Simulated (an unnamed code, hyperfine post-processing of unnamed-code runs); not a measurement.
# Reading the 31P spectrum of LiFePO4

Calculated values: DFT, PBEsol+U, plane-wave PAW, default files (PAW set soft_2), collinear spin, scalar-relativistic (unnamed code), contact and point-dipole shifts scaled to 330 K with Θ = 0 K (a pure Curie law); spin-only moments, above the ordering temperature.

```xyz
28
Lattice="5.7641 0.0000 0.0000 0.0000 5.7641 0.0000 0.0000 0.0000 8.1246" Properties=species:S:1:pos:R:3 pbc="T T T"
Fe    2.8820    4.4142    0.0000
Fe    2.8820    1.3499    4.0623
Fe    4.4142    2.8820    2.0312
Fe    1.3499    2.8820    6.0935
P     4.3059    4.3059    5.0779
P     1.4582    4.3059    3.0467
P     4.3059    1.4582    7.1090
P     1.4582    1.4582    1.0156
O     3.0232    4.2976    5.9918
O     2.7408    4.2976    2.1328
O     4.2976    2.7408    8.0230
O     1.4665    2.7408    0.1016
O     4.2976    3.0232    4.1639
O     1.4665    3.0232    3.9607
O     3.0232    1.4665    6.1951
O     2.7408    1.4665    1.9295
O     4.3073    0.1835    8.0053
O     1.4568    0.1835    0.1193
O     0.1835    4.3073    2.1505
O     5.5806    4.3073    5.9742
O     0.1835    1.4568    1.9119
O     5.5806    1.4568    6.2128
O     4.3073    5.5806    4.1816
O     1.4568    5.5806    3.9430
Li    0.0000    4.5064    0.0000
Li    0.0000    1.2577    4.0623
Li    4.5064    0.0000    2.0312
Li    1.2577    0.0000    6.0935
```

31P MAS at 11.7 T (201.8 MHz), 20 kHz, 330 K; contact and dipolar shift alone, no orbital or quadrupolar part; lines under 1.5 % of the strongest are left out. Lines of the NMR spectrum (strongest = 100):

```tsv
position (ppm)	intensity
9942.2	4.4
10041.3	38
10140.4	100
10239.5	25
10338.5	10
```

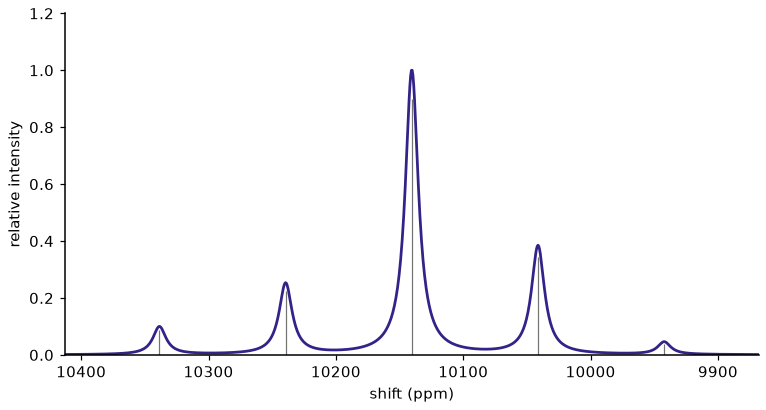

The NMR spectrum, broadened with Lorentzians of width 12 ppm; bars mark the lines.

Q: Find the isotropic shifts among the lines and assign them to the P sites.

Sidebands are spaced by 99 ppm (the spinning rate over the resonance of 201.8 MHz). An isotropic line need not be the tallest: it is the area-weighted centre of its own family of sidebands, and the one that stays put when the rate is changed. Isotropic shifts: 10140 ppm for atom 5 and the 3 atoms equivalent to it (6 Fe through links of 129 to 131° (6)), reduced anisotropy 190 ppm.

Measured cost: 71 s on 4 threads of Arm Neoverse V1, shared host (unnamed code, SCF and fields at the nuclei, PBEsol+U, spin-polarised, LiFePO4, 28 atoms, k-mesh 4×4×3, cutoff 420 eV).

[Logs are printed without paths, hosts, clocks, repeated set-up lines and the standing remarks that a program may print on its own settings, such as how far it seeks lower states.]

[Hosts, paths, dates, database ids (printed as entryN), source tags and the programs' standing remarks are cut or masked in the printed files.]
